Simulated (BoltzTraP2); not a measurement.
# CuI: the thermopower peaks and the band gap

CuI, trigonal, space group P3̄m1 (No. 164); a = 4.007 Å and c = 7.015 Å. Bands from the unnamed code with r²SCAN, interpolated and summed by BoltzTraP2 with a constant relaxation time.

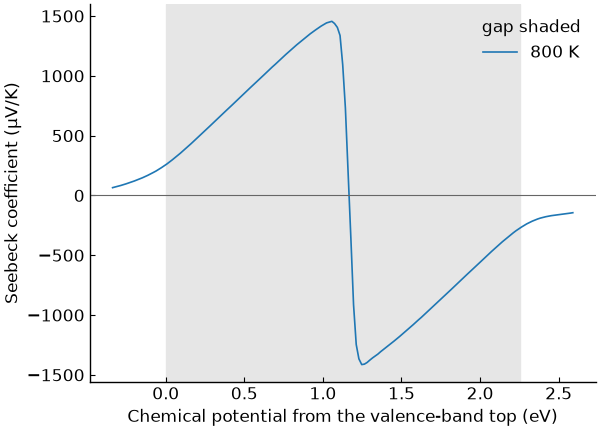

At 800 K S reaches 1455 µV/K on the hole side of the gap and −1414 µV/K on the electron side. It passes through zero at 1.17 eV, where the parts of holes and electrons cancel, close to the middle of the gap. The rule of Goldsmid and Sharp, E_g ≈ 2e|S|T at the largest |S|, gives 2.33 eV; the gap of these bands is 2.26 eV. r²SCAN tends to make gaps too small, and the peaks with them. The bands have no spin–orbit coupling, which in a crystal with I shifts and splits the band edges somewhat. CuI usually takes another structure.

Unless a measurement is named, the values are calculated.

Measured cost of this study's runs, whether or not they are used above (r2SCAN, CuI, 4 atoms), all on 2 threads of Intel Xeon Platinum 8488C (Sapphire Rapids), shared host:

| program | run | k-mesh | cutoff | dense mesh | wall time |
| --- | --- | --- | --- | --- | --- |
| unnamed code | SCF | 9×9×4 | 500 eV | – | 9.3 s |
| unnamed code | SCF, dense-mesh levels and bands, from a saved state | 9×9×4 | 500 eV | 18×18×8 | 31 s |
| BoltzTraP2 | BoltzTraP2 interpolation and integration | – | – | 18×18×8 | 5.3 s |
